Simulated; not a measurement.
SiH4O: single-point calculation

System: SiH4O.
Method: RKS B3LYP-D4/def2-TZVPP.

The geometry comes from this level: PBE0-D4/def2-TZVP.

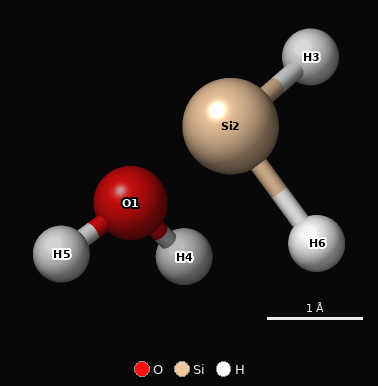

*The input geometry (ball-and-stick view, seen at a tilt; atoms are numbered from 1 in the order of the input).*

**Summary**

```csv
quantity,value
outcome,converged
total energy,−9990.3236 eV
mean-field energy,−9990.2094 eV
dispersion energy,−0.1142 eV
SCF solution under orbital rotations,stable
hardware,"2 threads of Intel Xeon @ 2.50GHz, 11 GiB of memory available, shared host"
wall time,1.2 s (CPU time 2.1 s)
peak memory,0.19 GiB
```

**Input file**
```yaml
crystal:
  periodic: [false, false, false]
  atoms:
    - {symbol: O, position_ang: [-0.159658, 0.166792, -0.857762]}
    - {symbol: Si, position_ang: [0.822902, -0.812150, 0.663296]}
    - {symbol: H, position_ang: [-0.391171, -1.726121, 0.754553]}
    - {symbol: H, position_ang: [-0.965260, 0.585437, -0.535488]}
    - {symbol: H, position_ang: [0.401584, 0.854219, -1.231348]}
    - {symbol: H, position_ang: [0.217686, 0.201410, 1.639418]}
basis:
  gaussian: {orbitals: def2-TZVPP}
hamiltonian: {xc: {name: B3LYP}, dispersion: d4}
```

Run as:
```bash
dft run in.yaml --threads 2 --pin off --events-out ev --progress --plain --max-ram 4352MiB
```

**Log**
```
Functional definition: B3LYP
  name "B3LYP"
  cite "Stephens, Devlin, Chabalowski & Frisch, J. Phys. Chem. 98, 11623 (1994) doi:10.1021/j100096a001"
  cite "Becke, Phys. Rev. A 38, 3098 (1988) doi:10.1103/PhysRevA.38.3098"
  cite "Lee, Yang & Parr, Phys. Rev. B 37, 785 (1988) doi:10.1103/PhysRevB.37.785"
  cite "Vosko, Wilk & Nusair, Can. J. Phys. 58, 1200 (1980) doi:10.1139/p80-159"
  parameter a0 = 0.2
  parameter ax = 0.72
  parameter ac = 0.81
  exchange = (1 - a0 - ax)*slater_x + ax*b88_x + a0*exact_x
  correlation = (1 - ac)*vwn_rpa_c + ac*lyp_c
678 factors; their error is unknown
mean field evaluation 1: about -9986.4421 eV, gradient 4.7e1 eV
mean field evaluation 2: about -9981.2646 eV, gradient 7.3e1 eV
mean field evaluation 4: about -9990.1905 eV, gradient 1.6e0 eV
mean field evaluation 8: about -9990.1970 eV, gradient 7.3e-2 eV
mean field evaluation 16: about -9990.2092 eV, gradient 3.8e-5 eV
mean field -9990.20922715 eV, -367.1334174908 hartree, gradient 3.8e-5 eV, S^2 0.000000; 0 other end points of the search recorded, 0 dependent functions left out
reference -9990.20944283 eV, -367.1334254169 hartree; 13, 13 occupied and 116, 116 virtual orbitals, 678 factors
Total energy: -9990.32362980 eV, -367.1376217106 hartree
```
